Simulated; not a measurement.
**F_i (6-fold void) (+1) in a 54-atom cell of K2TiF6 (P-3m1)**

Wanted: the geometry of F_i (6-fold void) at charge +1 in K2TiF6 (P-3m1), and the states that it brings. We take a cell of 54 host atoms with 1 F put in.

Program: an electronic-structure code. Level of theory: plane-wave PAW DFT, PBEsol; relaxation and single points of a defect supercell at fixed charge in a uniform background. Results are calculated unless marked as measured.

**1. The structure**

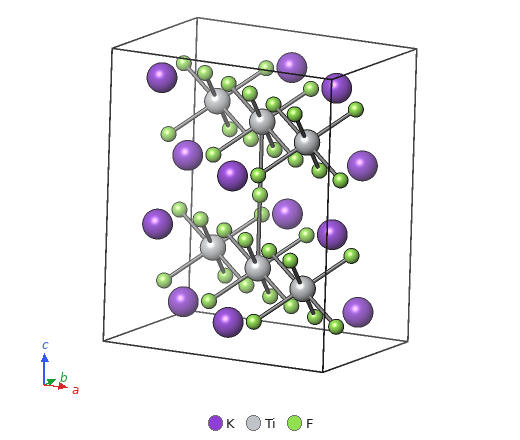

The cell as given, slightly off an axis (potassium purple, titanium light grey, fluorine green).

The cell holds 55 atoms: 12 K, 6 Ti and 37 F. Its edges and angles: a = 9.892 Å, b = 9.892 Å, c = 9.271 Å, α = 90.0°, β = 90.0°, γ = 120.0°. It derives from K2TiF6 (space group P-3m1). Nearest the centre at fractional (0.000, 1.000, 0.250): F55 at 0.00 Å, F25 at 2.01 Å, F18 at 2.01 Å, F19 at 2.01 Å, F24 at 2.01 Å, F13 at 2.01 Å, F10 at 2.01 Å, Ti7 at 2.32 Å. The cell carries charge +1.

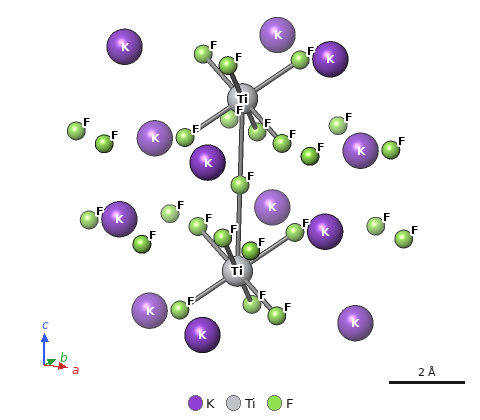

The atoms within 5 Å of the centre.

Coordinates:

```xyz
55
Lattice="8.5671 4.9462 0.0000 -8.5671 4.9462 0.0000 0.0000 0.0000 9.2708" Properties=species:S:1:pos:R:3 pbc="T T T"
K    -5.7114    3.2975    3.2439
K     0.0000    3.2975    3.2439
K     5.7114    3.2975    3.2439
K    -2.8557    1.6487    1.3915
K     2.8557    1.6487    1.3915
K     0.0000    6.5950    1.3915
Ti    0.0000    0.0000    0.0000
Ti   -2.8557    4.9462    0.0000
Ti    2.8557    4.9462    0.0000
F     1.3456    0.7769    3.5904
F    -1.5101    5.7231    3.5904
F     4.2013    5.7231    3.5904
F    -1.3456    0.7769    3.5904
F    -4.2013    5.7231    3.5904
F     1.5101    5.7231    3.5904
F    -2.8557    3.3924    3.5904
F     2.8557    3.3924    3.5904
F     0.0000    8.3386    3.5904
F     0.0000    1.5538    1.0450
F    -2.8557    6.5000    1.0450
F     2.8557    6.5000    1.0450
F    -4.2013    4.1693    1.0450
F     1.5101    4.1693    1.0450
F     7.2215    4.1693    1.0450
F    -7.2215    4.1693    1.0450
F    -1.5101    4.1693    1.0450
F     4.2013    4.1693    1.0450
K    -5.7114    3.2975    7.8793
K     0.0000    3.2975    7.8793
K     5.7114    3.2975    7.8793
K    -2.8557    1.6487    6.0269
K     2.8557    1.6487    6.0269
K     0.0000    6.5950    6.0269
Ti    0.0000    0.0000    4.6354
Ti   -2.8557    4.9462    4.6354
Ti    2.8557    4.9462    4.6354
F     1.3456    0.7769    8.2258
F    -1.5101    5.7231    8.2258
F     4.2013    5.7231    8.2258
F    -1.3456    0.7769    8.2258
F    -4.2013    5.7231    8.2258
F     1.5101    5.7231    8.2258
F    -2.8557    3.3924    8.2258
F     2.8557    3.3924    8.2258
F     0.0000    8.3386    8.2258
F     0.0000    1.5538    5.6804
F    -2.8557    6.5000    5.6804
F     2.8557    6.5000    5.6804
F    -4.2013    4.1693    5.6804
F     1.5101    4.1693    5.6804
F     7.2215    4.1693    5.6804
F    -7.2215    4.1693    5.6804
F    -1.5101    4.1693    5.6804
F     4.2013    4.1693    5.6804
F    -8.5671    4.9462    2.3177
```

The host's dielectric constants go in as inputs: (2.35, 2.35, 2.30) for the electrons alone, (9.46, 9.46, 10.69) with the ions, from a response run on this crystal (DFPT, PBEsol) at that run's own cell.

The cell's shortest repeat is 9.3 Å.

The run is spin-polarised, with the moment locked to 2 μB.

**2. Relaxation, PBEsol**

Random displacements of about 0.05 Å break the site symmetry at the start, so that the relaxation can reach a distorted minimum if there is one. Forces are taken at one point at (¼, ¼, ¼). The cell holds 1 electron fewer than the neutral one, with a uniform background that keeps it neutral on the whole. The moment is locked at 2 μB to get this spin state; other moments, where tried, are runs of their own.

Input file qp1_M2.relax/input.yaml:

```yaml
crystal:
  lattice:
    - [8.56710139, 4.94621829, 0.0]
    - [-8.56710139, 4.94621829, 0.0]
    - [0.0, 0.0, 4.63539788]
  atoms:
    - { symbol: K, position: [0.0, 0.66666667, 0.69981213] }
    - { symbol: K, position: [0.33333333, 0.33333333, 0.69981213] }
    - { symbol: K, position: [0.66666667, 0.0, 0.69981213] }
    - { symbol: K, position: [0.0, 0.33333333, 0.30018787] }
    - { symbol: K, position: [0.33333333, 0.0, 0.30018787] }
    - { symbol: K, position: [0.66666667, 0.66666667, 0.30018787] }
    - { symbol: Ti, position: [0.0, 0.0, 0.0] }
    - { symbol: Ti, position: [0.33333333, 0.66666667, 0.0] }
    - { symbol: Ti, position: [0.66666667, 0.33333333, 0.0] }
    - { symbol: F, position: [0.15707123, 0.0, 0.77455413] }
    - { symbol: F, position: [0.49040457, 0.66666667, 0.77455413] }
    - { symbol: F, position: [0.8237379, 0.33333333, 0.77455413] }
    - { symbol: F, position: [0.0, 0.15707123, 0.77455413] }
    - { symbol: F, position: [0.33333333, 0.8237379, 0.77455413] }
    - { symbol: F, position: [0.66666667, 0.49040457, 0.77455413] }
    - { symbol: F, position: [0.1762621, 0.50959543, 0.77455413] }
    - { symbol: F, position: [0.50959543, 0.1762621, 0.77455413] }
    - { symbol: F, position: [0.84292877, 0.84292877, 0.77455413] }
    - { symbol: F, position: [0.15707123, 0.15707123, 0.22544587] }
    - { symbol: F, position: [0.49040457, 0.8237379, 0.22544587] }
    - { symbol: F, position: [0.8237379, 0.49040457, 0.22544587] }
    - { symbol: F, position: [0.1762621, 0.66666667, 0.22544587] }
    - { symbol: F, position: [0.50959543, 0.33333333, 0.22544587] }
    - { symbol: F, position: [0.84292877, 0.0, 0.22544587] }
    - { symbol: F, position: [0.0, 0.84292877, 0.22544587] }
    - { symbol: F, position: [0.33333333, 0.50959543, 0.22544587] }
    - { symbol: F, position: [0.66666667, 0.1762621, 0.22544587] }
  supercell: [1, 1, 2]
  defects: [{ interstitial: { symbol: F, position: [0.0, 1.0, 0.25] } }]
total_charge: 1
basis:
  ecutwfc: 420
  xc_grid: 2
hamiltonian:
  xc: pbesol
kpoints:
  mp_grid: { grid: [1, 1, 1], shift: [0.25, 0.25, 0.25] }
magnetization:
  spin_polarized: true
  initial_magnetization: 2
  spin_locking: { lock_magnetization: hard }
scf:
  occupations: { method: fixed }
  max_iter: 100
output:
  forces: true
  charged_corrections: { epsilon: [2.35, 2.35, 2.3], static_epsilon: [9.46, 9.46, 10.69] }
relax:
  f_tol: 0.02
  max_steps: 80
  random_displacement: { amplitude: 0.05, seed: 2129 }
checkpoint:
  write: "../qp1_M2.relax.run"
  compress: false
  write_wavefunctions: true
  write_every: 100000
```

The run is started by

```sh
$ dft run input.yaml --threads 4 --pin off --max-ram 7536MiB --backend cpu --events-out ev --progress --plain --runs-dir out
```

Numbers of over 12 decimals in the logs are rounded to 6 here.

Log:

```text
[... repeated set-up lines and file paths are left out, and long positions are rounded to six places ...]
Engine: dft, aarch64-unknown-linux-gnu
Pseudopotentials: kind: paw
Pseudopotential: K, paw, valence charge 9, recommended cutoff 420 eV (normal), K.paw
Pseudopotential: Ti, paw, valence charge 12, recommended cutoff 420 eV (normal), Ti.paw
Pseudopotential: F, paw, valence charge 7, recommended cutoff 420 eV (normal), F.paw
Functional definition: PBEsol
  exchange = pbesol_x
  correlation = pbesol_c
Crystal: 55 atoms, lattice volume = 785.695 Å³
Basis set: ecut = 420 eV, 15427 PW (Γ), exchange–correlation on 144×144×128 points (8 copies of the dense FFT grid, shifted against one another)
Bands: 275, of which v1, the nominal top of the filled ones, is band 219 counted from 1 (218 counted from 0)
Symmetry: 1 space group operations
k-points: 1
Non-local potential: K, projectors of the file, l = 0: 3, l = 1: 2, l = 2: 2
Non-local potential: Ti, projectors of the file, l = 0: 3, l = 1: 2, l = 2: 3, l = 3: 1
Non-local potential: F, projectors of the file, l = 0: 2, l = 1: 2, l = 2: 1
PAW form: soft (Blöchl's): semilocal exchange-correlation on the pseudo side does not see the compensation charge
PAW frozen core: K, regenerated for the run's functional, and the local potential with it (the file was generated under x = pbe(κ = 0.804, μ = 0.219515), c = pbe(β = 0.066725))
PAW frozen core: Ti, regenerated for the run's functional, and the local potential with it (the file was generated under x = pbe(κ = 0.804, μ = 0.219515), c = pbe(β = 0.066725))
PAW frozen core: F, regenerated for the run's functional, and the local potential with it (the file was generated under x = pbe(κ = 0.804, μ = 0.219515), c = pbe(β = 0.066725))
PAW one-centre angular grid: K, 110 points (default); XC on 64 Gauss nodes
PAW one-centre angular grid: Ti, 590 points (default); XC on 64 Gauss nodes
PAW one-centre angular grid: F, 110 points (default); XC on 64 Gauss nodes
Initial density: superposition of atomic densities (chi_scale 0.1, normalization cell, long waves kept (reshape's long-wave potential 0.25 eV rms))
Starting moments: Σ|m| = 2 μB on 55 of 55 sites
Initial wavefunctions: pseudopotential atomic-orbital guess
Functional: x = pbesol(κ = 0.804, μ = 0.123457), c = pbesol(β = 0.046)
SCF iter   1: F=—  HF=-62786.669221 eV  |F-HF|=—  |Δ(HF+E_count)|=         —  Δρ=1.10e-1 (↑1.10e-1 ↓1.01e-1)  dr2=5.04e2  dr2_m=6.34e-1  M=2.000 μB ∫|m|=2.082 μB  β_m=0.30  ethr=3.10e-3  ⟨swp⟩=4.0  Hψ=1830  notcnv=0  defer=92
preconditioner: auto → Resta (q_TF=auto, 2.475 Å⁻¹)  ε∞=4.6  [insulator: Δε(μ)=0.016 eV  Ē_g=13.435 eV  n_scr=198 (ndim 8)  ℏωp=25.3 eV  f_vac=0.001  ε∞_Penn≈4.6]
spin=Collinear: Resta preconditioning applied to the charge; magnetization (m = ρ↑ − ρ↓) channel mixes plain (no charge-response kernel on spin).
SCF iter   2: F=—  HF=-62745.344270 eV  |F-HF|=—  |Δ(HF+E_count)|=    4.13e1  Δρ=5.31e-2 (↑4.70e-2 ↓5.31e-2)  dr2=7.99e1  dr2_m=1.31e0  M=2.000 μB ∫|m|=2.102 μB  β_m=0.27  ethr=3.10e-3  ⟨swp⟩=4.0  Hψ=1520  notcnv=0  defer=104
SCF iter   3: F=—  HF=-62732.914403 eV  |F-HF|=—  |Δ(HF+E_count)|=    1.24e1  Δρ=3.17e-2 (↑3.04e-2 ↓3.17e-2)  dr2=2.80e1  dr2_m=1.65e0  M=2.000 μB ∫|m|=2.156 μB  β_m=0.45  ethr=3.10e-3  ⟨swp⟩=2.5  Hψ=1000  notcnv=0  defer=99
SCF iter   4: F=—  HF=-62727.775988 eV  |F-HF|=—  |Δ(HF+E_count)|=    5.14e0  Δρ=3.22e-2 (↑1.69e-2 ↓3.22e-2)  dr2=1.26e1  dr2_m=1.98e0  M=2.000 μB ∫|m|=2.171 μB  β_m=0.48  ethr=3.10e-3  ⟨swp⟩=3.0  Hψ=1028  notcnv=0  defer=105
SCF iter   5: F=—  HF=-62725.498628 eV  |F-HF|=—  |Δ(HF+E_count)|=    2.28e0  Δρ=2.06e-2 (↑1.02e-2 ↓2.06e-2)  dr2=5.34e0  dr2_m=5.04e-1  M=2.000 μB ∫|m|=2.190 μB  β_m=0.45  ethr=2.87e-3  ⟨swp⟩=2.0  Hψ=964  notcnv=0  defer=100
SCF iter   6: F=—  HF=-62724.713005 eV  |F-HF|=—  |Δ(HF+E_count)|=   7.86e-1  Δρ=1.97e-2 (↑5.88e-3 ↓1.97e-2)  dr2=3.25e0  dr2_m=5.77e-1  M=2.000 μB ∫|m|=2.235 μB  β_m=0.43  ethr=1.22e-3  ⟨swp⟩=2.0  Hψ=893  notcnv=0  defer=104
SCF iter   7: F=—  HF=-62724.324307 eV  |F-HF|=—  |Δ(HF+E_count)|=   3.89e-1  Δρ=1.14e-2 (↑4.25e-3 ↓1.14e-2)  dr2=9.93e-1  dr2_m=1.97e-1  M=2.000 μB ∫|m|=2.205 μB  β_m=0.51  ethr=7.43e-4  ⟨swp⟩=2.0  Hψ=635  notcnv=0  defer=104
SCF iter   8: F=—  HF=-62724.227287 eV  |F-HF|=—  |Δ(HF+E_count)|=   9.70e-2  Δρ=5.70e-3 (↑2.04e-3 ↓5.70e-3)  dr2=2.05e-1  dr2_m=6.57e-2  M=2.000 μB ∫|m|=2.179 μB  β_m=0.61  ethr=2.27e-4  ⟨swp⟩=2.5  Hψ=892  notcnv=0  defer=107
SCF iter   9: F=—  HF=-62724.240246 eV  |F-HF|=—  |Δ(HF+E_count)|=   1.30e-2  Δρ=9.60e-3 (↑1.28e-3 ↓9.60e-3)  dr2=4.40e-1  dr2_m=1.60e-1  M=2.000 μB ∫|m|=2.180 μB  β_m=0.53  ethr=4.68e-5  ⟨swp⟩=2.0  Hψ=958  notcnv=0  defer=108
SCF iter  10: F=—  HF=-62724.228024 eV  |F-HF|=—  |Δ(HF+E_count)|=   1.22e-2  Δρ=5.72e-3 (↑6.76e-4 ↓5.72e-3)  dr2=1.64e-1  dr2_m=5.69e-2  M=2.000 μB ∫|m|=2.175 μB  β_m=0.76  ethr=4.68e-5  ⟨swp⟩=2.0  Hψ=746  notcnv=0  defer=108
SCF iter  11: F=—  HF=-62724.232891 eV  |F-HF|=—  |Δ(HF+E_count)|=   4.87e-3  Δρ=5.78e-3 (↑7.15e-4 ↓5.78e-3)  dr2=1.68e-1  dr2_m=5.92e-2  M=2.000 μB ∫|m|=2.173 μB  β_m=0.53  ethr=3.75e-5  ⟨swp⟩=2.0  Hψ=748  notcnv=0  defer=108
SCF iter  12: F=—  HF=-62724.228807 eV  |F-HF|=—  |Δ(HF+E_count)|=   4.08e-3  Δρ=5.55e-3 (↑4.20e-4 ↓5.55e-3)  dr2=1.39e-1  dr2_m=5.60e-2  M=2.000 μB ∫|m|=2.173 μB  β_m=0.63  ethr=3.75e-5  ⟨swp⟩=1.5  Hψ=522  notcnv=0  defer=99
SCF iter  13: F=—  HF=-62724.226438 eV  |F-HF|=—  |Δ(HF+E_count)|=   2.37e-3  Δρ=4.01e-3 (↑1.46e-4 ↓4.01e-3)  dr2=7.61e-2  dr2_m=2.83e-2  M=2.000 μB ∫|m|=2.172 μB  β_m=0.78  ethr=3.18e-5  ⟨swp⟩=2.0  Hψ=456  notcnv=0  defer=108
SCF iter  14: F=—  HF=-62724.224715 eV  |F-HF|=—  |Δ(HF+E_count)|=   1.72e-3  Δρ=7.67e-4 (↑1.83e-4 ↓7.67e-4)  dr2=3.40e-3  dr2_m=9.83e-4  M=2.000 μB ∫|m|=2.172 μB  β_m=0.65  ethr=1.74e-5  ⟨swp⟩=2.0  Hψ=563  notcnv=0  defer=108
SCF iter  15: F=—  HF=-62724.224647 eV  |F-HF|=—  |Δ(HF+E_count)|=   6.86e-5  Δρ=1.22e-3 (↑6.54e-5 ↓1.22e-3)  dr2=6.97e-3  dr2_m=2.59e-3  M=2.000 μB ∫|m|=2.172 μB  β_m=0.65  ethr=7.77e-7  ⟨swp⟩=2.0  Hψ=818  notcnv=0  defer=108
SCF iter  16: F=—  HF=-62724.224492 eV  |F-HF|=—  |Δ(HF+E_count)|=   1.55e-4  Δρ=2.34e-4 (↑6.40e-5 ↓2.34e-4)  dr2=3.01e-4  dr2_m=8.73e-5  M=2.000 μB ∫|m|=2.172 μB  β_m=0.55  ethr=7.77e-7  ⟨swp⟩=2.0  Hψ=727  notcnv=0  defer=105
SCF iter  17: F=—  HF=-62724.224474 eV  |F-HF|=—  |Δ(HF+E_count)|=   1.75e-5  Δρ=3.84e-4 (↑2.78e-5 ↓3.84e-4)  dr2=6.20e-4  dr2_m=2.59e-4  M=2.000 μB ∫|m|=2.172 μB  β_m=0.55  ethr=6.87e-8  ⟨swp⟩=2.0  Hψ=805  notcnv=0  defer=108
[...]
relax step  10: F+E_penalty+E_count = -62725.98450339 eV  Δ(F+E_penalty+E_count) = -8.802e-3 eV  max|allowed force component| = 3.292e-2 eV/Å  Δτ_max = 0.0391 Å  (12 SCF iters, accepted)
relax step  11: F+E_penalty+E_count = -62725.98559130 eV  Δ(F+E_penalty+E_count) = -1.088e-3 eV  max|allowed force component| = 2.235e-2 eV/Å  Δτ_max = 0.0203 Å  (9 SCF iters, accepted)
relax step  12: F+E_penalty+E_count = -62725.98624328 eV  Δ(F+E_penalty+E_count) = -6.520e-4 eV  max|allowed force component| = 2.398e-2 eV/Å  Δτ_max = 0.0156 Å  (8 SCF iters, accepted)
relax step  13: F+E_penalty+E_count = -62725.98584660 eV  Δ(F+E_penalty+E_count) = +3.967e-4 eV  max|allowed force component| = 3.157e-2 eV/Å  Δτ_max = 0.0183 Å  (10 SCF iters, rejected (line search))
SCF iter   1: F=—  HF=-62725.988201 eV  |F-HF|=—  |Δ(HF+E_count)|=         —  Δρ=9.97e-4 (↑5.31e-4 ↓9.97e-4)  dr2=8.07e-3  dr2_m=1.72e-3  M=2.000 μB ∫|m|=2.180 μB  β_m=0.30  ethr=2.34e-5  ⟨swp⟩=4.5  Hψ=1178  notcnv=0  defer=108
SCF iter   2: F=—  HF=-62725.987123 eV  |F-HF|=—  |Δ(HF+E_count)|=   1.08e-3  Δρ=6.71e-4 (↑3.58e-4 ↓6.71e-4)  dr2=3.29e-3  dr2_m=8.50e-4  M=2.000 μB ∫|m|=2.180 μB  β_m=0.55  ethr=1.84e-6  ⟨swp⟩=2.0  Hψ=590  notcnv=0  defer=106
SCF iter   3: F=—  HF=-62725.986811 eV  |F-HF|=—  |Δ(HF+E_count)|=   3.12e-4  Δρ=4.50e-4 (↑1.52e-4 ↓4.50e-4)  dr2=2.11e-3  dr2_m=2.54e-4  M=2.000 μB ∫|m|=2.180 μB  β_m=0.44  ethr=7.52e-7  ⟨swp⟩=2.0  Hψ=822  notcnv=0  defer=100
SCF iter   4: F=—  HF=-62725.986575 eV  |F-HF|=—  |Δ(HF+E_count)|=   2.36e-4  Δρ=7.66e-5 (↑6.41e-5 ↓7.66e-5)  dr2=7.16e-5  dr2_m=9.84e-6  M=2.000 μB ∫|m|=2.180 μB  β_m=0.55  ethr=4.81e-7  ⟨swp⟩=2.0  Hψ=791  notcnv=0  defer=98
SCF iter   5: F=—  HF=-62725.986609 eV  |F-HF|=—  |Δ(HF+E_count)|=   3.38e-5  Δρ=5.69e-5 (↑2.66e-5 ↓5.69e-5)  dr2=3.83e-5  dr2_m=3.88e-6  M=2.000 μB ∫|m|=2.180 μB  β_m=0.50  ethr=1.63e-8  ⟨swp⟩=2.0  Hψ=782  notcnv=0  defer=98
SCF iter   6: F=—  HF=-62725.986606 eV  |F-HF|=—  |Δ(HF+E_count)|=   3.09e-6  Δρ=1.80e-5 (↑1.09e-5 ↓1.80e-5)  dr2=5.07e-6  dr2_m=2.59e-7  M=2.000 μB ∫|m|=2.180 μB  β_m=0.51  ethr=8.74e-9  ⟨swp⟩=2.0  Hψ=782  notcnv=0  defer=98
SCF iter   7: F=—  HF=-62725.986606 eV  |F-HF|=—  |Δ(HF+E_count)|=   6.83e-7  Δρ=8.20e-6 (↑5.51e-6 ↓8.20e-6)  dr2=1.19e-6  dr2_m=9.27e-8  M=2.000 μB ∫|m|=2.180 μB  β_m=0.61  ethr=1.16e-9  ⟨swp⟩=2.0  Hψ=782  notcnv=0  defer=98
SCF iter   8: F=—  HF=-62725.986607 eV  |F-HF|=—  |Δ(HF+E_count)|=   6.93e-7  Δρ=3.84e-6 (↑3.03e-6 ↓3.84e-6)  dr2=2.68e-7  dr2_m=1.50e-8  M=2.000 μB ∫|m|=2.180 μB  β_m=0.57  ethr=2.72e-10  ⟨swp⟩=2.0  Hψ=782  notcnv=0  defer=98
SCF iter   9: F=-62725.986607 eV  HF=-62725.986607 eV  |F-HF|=1.44e-8  |Δ(HF+E_count)|=   6.04e-8  Δρ=1.99e-6 (↑1.36e-6 ↓1.99e-6)  dr2=5.87e-8  dr2_m=4.11e-9  M=2.000 μB ∫|m|=2.180 μB  ethr=2.28e-11  ⟨swp⟩=3.5  Hψ=1431  notcnv=0
SCF 14 converged in 9 iterations: F = -62725.986607 eV  dr2 = 5.87e-8
relax step  14: F+E_penalty+E_count = -62725.98660703 eV  Δ(F+E_penalty+E_count) = -3.637e-4 eV  max|allowed force component| = 1.539e-2 eV/Å  Δτ_max = 0.0092 Å  (9 SCF iters, accepted)
NSCF: frozen V_eff on 1 k-points
the band table was solved once a step of the walk had ended and its energy, with any forces and stress, was formed, with the checks that follow a solve (2330 applications of the Hamiltonian). They found nothing against the state; [...]
SCF converged after 9 iterations
Stability checked in part: among states of this total moment the steps that led to this state did not find it unstable. No probe was made; neither looks for a lower state of another moment (fixed_total_moment; see scf.lower_state_search)
Magnetization: 2.0000 μB (220.0000 up, 218.0000 down)
Absolute magnetization: 2.1811 μB (∫|ρ↑−ρ↓|, with the PAW one-centre terms)
Spin contamination: 0.0057 ħ² per cell (⟨S²⟩ above its minimum at these occupations)
Per-site moments (μB) at R_I (Å): [(-0.000212591, 1.150942), (-0.000341389, 1.139833), (-0.000233033, 1.139019), [... 52 left out ...]
Free energy (F): -62725.986607 eV
Harris-Foulkes:  -62725.986607 eV  (|F-HF|=1.44e-8)
Internal energy: -62725.986607 eV  (E = F + TS)
E sigma→0 (E₀):  -62725.986607 eV
Fermi energy:    1.819884 (↑ 1.818450, ↓ 1.819884) eV
--- Per-component energies (eV) ---
  E_band       = -4041.544824
  E_kinetic    = 12284.092301
  E_local      = -37043.937101  (includes V_loc(G=0)·N_el)
  E_nonlocal   = 2903.754404
  E_hartree    = 14012.942358
  E_xc         = -5090.705719
  E_vxc        = -6443.948361  (∫ρ·V_xc dr)
  E_paw        = -22412.841139  (= ΣΔE_a)
  E_vpaw       = -3767.467043  (= ΣTr[D̂ρ^β])
  E_aug_tail   = 0.074829  (compensation charges beyond the density's cutoff)
  E_ewald      = -27383.067846
  E_core_change = 3.701305  (= ΣΔE_core)
  E_smearing   = -0.000000  (= −TS)
  E_closure    = 0.000000  (closes the sum)
  E_deformation_potential = 13.327212  (in the stress; not in F)
  Σ components = -62725.986607   (vs F -62725.986607, Δ=0.00e0)
--- Forces (eV/Å), atoms counted from 1 ---
  atom   1  K      0.00262335    -0.00097778    -0.00200190
  atom   2  K     -0.00059690     0.00081574     0.00080758
  [... 4 atoms left out ...]
  atom   7  Ti    -0.00201680    -0.01538972     0.00903279
  [... 2 atoms left out ...]
  atom  10  F      0.00598798     0.00246055    -0.00751815
  [... 2 atoms left out ...]
  atom  13  F     -0.00158110     0.00099917     0.00189448
  [... 4 atoms left out ...]
  atom  18  F      0.00040272    -0.00190284     0.00146935
  atom  19  F      0.00108295     0.00566739     0.00566872
  [... 4 atoms left out ...]
  atom  24  F      0.00183144     0.00186750     0.00088227
  atom  25  F     -0.00137801    -0.00109006     0.00115262
  [... 8 atoms left out ...]
  atom  34  Ti    -0.00321630    -0.01004775    -0.00318813
  [... 20 atoms left out ...]
  atom  55  F      0.00515701     0.00728642    -0.00229894
  max |Σ_I F_I| component: 8.66e-5 eV/Å
--- Charged-cell corrections in eV (Makov–Payne, q = +1.000 e, ε = [9.460, 9.460, 10.690]) ---
  F (periodic)     = -62725.986607  (uncorrected; the corrections below are reported, never added to it)
  E_corr1          = +0.226330  (monopole, q²α_M/2ε̄L, of the cell on which ε is isotropic)
  F Makov-Payne    = -62725.760277  (F + E_corr1; no measured alignment; for a localised charge, not one spread in a band: unchecked)
  no potential alignment in this run, which stands beside a crystal: run the host's input off dft write-host-input, and read the two finished runs by dft place-levels (neither reads a slab, a wire or a sheet, whose cell leaves a vacuum)
--- Band table (eV) ---
  k-point 0 ↑: bands = ["-53.6072", "-53.5883", "-53.0148", "-53.0120", [... 267 left out ...] "13.2556", "13.2702", "13.2995", "13.3209"]
  k-point 0 ↓: bands = ["-53.6191", "-53.5998", "-53.0149", "-53.0121", [... 267 left out ...] "13.2607", "13.2764", "13.3056", "13.3279"]
--- Relaxed structure (14 steps of the walk, 11 accepted, 0 SCFs on fresh bases) ---
  F+E_penalty+E_count = -62725.98660703 eV   max|allowed force component| = 1.539e-2 eV/Å
  atoms:
    - { symbol: K, position: [-0.000179, 0.663841, 0.350440] }
    - { symbol: K, position: [0.343254, 0.346308, 0.353706] }
    [... 4 atoms left out ...]
    - { symbol: Ti, position: [-0.001636, -0.015796, -0.027179] }
    [... 2 atoms left out ...]
    - { symbol: F, position: [0.164010, 0.021199, 0.399659] }
    [... 2 atoms left out ...]
    - { symbol: F, position: [-0.005147, 0.177485, 0.430265] }
    [... 4 atoms left out ...]
    - { symbol: F, position: [0.843260, 0.859403, 0.395334] }
    - { symbol: F, position: [0.166069, 0.147856, 0.096963] }
    [... 4 atoms left out ...]
    - { symbol: F, position: [0.841306, -0.014992, 0.100912] }
    - { symbol: F, position: [-0.000200, 0.822355, 0.072750] }
    [... 8 atoms left out ...]
    - { symbol: Ti, position: [-0.002737, 0.014272, 0.526647] }
    [... 20 atoms left out ...]
    - { symbol: F, position: [0.012694, 0.011106, 0.248053] }
```

Run time: 7.2 min. Hardware: 4 threads of Arm Neoverse V1, shared host; peak memory 2.5 GiB; 28 min of CPU time.

(Part 1 of 2 ends here.)

[Logs are printed without paths, hosts, clocks, repeated set-up lines and the standing remarks that a program may print on its own settings, such as how far it seeks lower states.]

[Hosts, paths, dates, database ids (printed as entryN), source tags and the programs' standing remarks are cut or masked in the printed files.]

[A defect's name tells the site on which it was built; relaxed atoms can leave that site.]

[For some hosts the program warned that the k-mesh of the response run may be too coarse for force constants and the static dielectric constant; such warnings are not shown here.]
